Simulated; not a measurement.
Geometry relaxation of Si8O (part 1 of 4)

Si8O (slab, 9 atoms in the cell), computed with DFT PBE, scalar-relativistic, plane waves, PAW, PAW set soft_1, spin-polarised.

The structure derives from a Materials Project entry. The input holds or restrains some coordinates. Forces given for the steps count only the free coordinates. Figures and captions count atoms from 1; the log counts them from 0 in places.

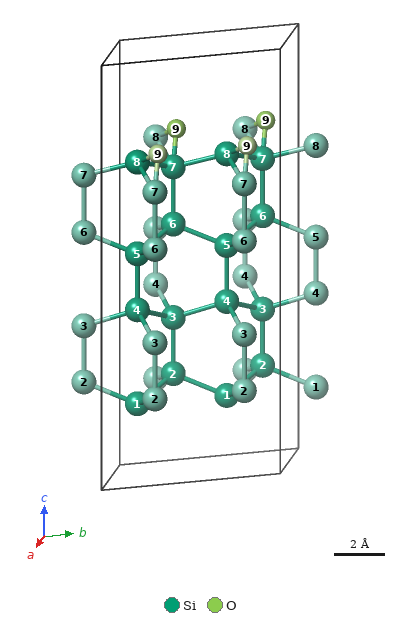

Fig. 1: The structure as given in the input (ball-and-stick view of the 1 × 2 repeat of the cell, with the vacuum cut short, seen slightly off an axis; neighbours outside the cell are drawn fainter; atoms are numbered from 1 in the order of the input). An atom can appear more than once, as a periodic image.

## Input file
```yaml
crystal:
  lattice:
    - [3.8510821792, 0.0, 0.0]
    - [-1.9255410896, 3.3351349992, 0.0]
    - [0.0, 0.0, 25.7458745107]
  atoms:
    - { symbol: Si, position: [0.6666666667, 0.3333333333, 0.1553646973] }
    - { symbol: Si, position: [0.3333333333, 0.6666666667, 0.1864797868] }
    - { symbol: Si, position: [0.3333333333, 0.6666666667, 0.2789705438] }
    - { symbol: Si, position: [0.6666666667, 0.3333333333, 0.3100856332] }
    - { symbol: Si, position: [0.6666666667, 0.3333333333, 0.4023777075] }
    - { symbol: Si, position: [0.3333333333, 0.6666666667, 0.4328816163] }
    - { symbol: Si, position: [0.3333333333, 0.6666666667, 0.5270845181] }
    - { symbol: Si, position: [0.6666666667, 0.3333333333, 0.5533264953] }
    - { symbol: O, position: [1.1666666667, 0.6666666667, 0.5829525057], spin: 2.0 }
basis:
  ecutwfc: 420
kpoints:
  mp_grid: { grid: [9, 9, 1] }
hamiltonian:
  xc: pbe
  pseudopotentials: { kind: paw, paw: { folder: soft_1 } }
scf:
  occupations: { method: gaussian, width: 0.05 }
output:
  forces: true
  eigenvalues: true
  populations: true
  write_density: true
  write_potential: true
  elf: true
  volumetric_format: npy
magnetization:
  spin_polarized: true
relax:
  adjacent_minimum: "off"
  f_tol: 0.025
  max_steps: 16
  constraints: [{ sites: [0, 1, 2, 3, 4, 5, 6, 7] }, { sites: [8], fix: xy }]
efield:
  axis: 3
  dipole_correction: true
  ramp_width: 0.04
```

Run on 1 thread of Arm Neoverse V1, 24 GiB of memory available, shared host.

Run as:
```bash
dft run input.yaml --threads 1 --pin off --max-ram 3072MiB --backend cpu --events-out ev --progress --plain --runs-dir out
```

## The program's output
```
Engine: dft, aarch64-unknown-linux-gnu
Pseudopotentials: kind: paw
Pseudopotential: Si, paw, valence charge 4, recommended cutoff 420 eV (normal), [file]
Pseudopotential: O, paw, valence charge 6, recommended cutoff 420 eV (normal), [file]
Functional definition: PBE
  parameter kappa = 0.804
  parameter beta = 0.06672455060314922
  exchange = pbe_x(kappa = kappa, mu = beta*pi^2/3)
  correlation = pbe_c(beta = beta)
Crystal: 9 atoms, lattice volume = 330.677 Å³
Basis set: ecut = 420 eV, 6447 PW (Γ), exchange–correlation on 54×54×360 points (8 copies of the dense FFT grid, shifted against one another)
Bands: 29, of which v1, the nominal top of the filled ones, is band 19 counted from 1 (18 counted from 0)
Symmetry: 1 space group operations
k-points: 41 of 81 (time reversal used)
Non-local potential: Si, projectors of the file, l = 0: 2, l = 1: 2, l = 2: 1
Non-local potential: O, projectors of the file, l = 0: 2, l = 1: 2, l = 2: 1
PAW form: soft (Blöchl's): semilocal exchange-correlation on the pseudo side does not see the compensation charge
PAW one-centre angular grid: Si, 110 points (default); XC on 64 Gauss nodes
PAW one-centre angular grid: O, 110 points (default); XC on 64 Gauss nodes
Initial density: superposition of atomic densities (neutral atoms: chi_scale 0, normalization atom)
Starting moments: Σ|m| = 2 μB on 1 of 9 sites
Initial wavefunctions: pseudopotential atomic-orbital guess
Functional: x = pbe(κ = 0.804, μ = 0.2195149727645171), c = pbe(β = 0.06672455060314922)
```

Time and hardware: the PBE relaxation behind this (9 atoms in its input) took 11 min of wall time on one thread of Arm Neoverse V1. The machine was shared with other jobs. The program was a development build.
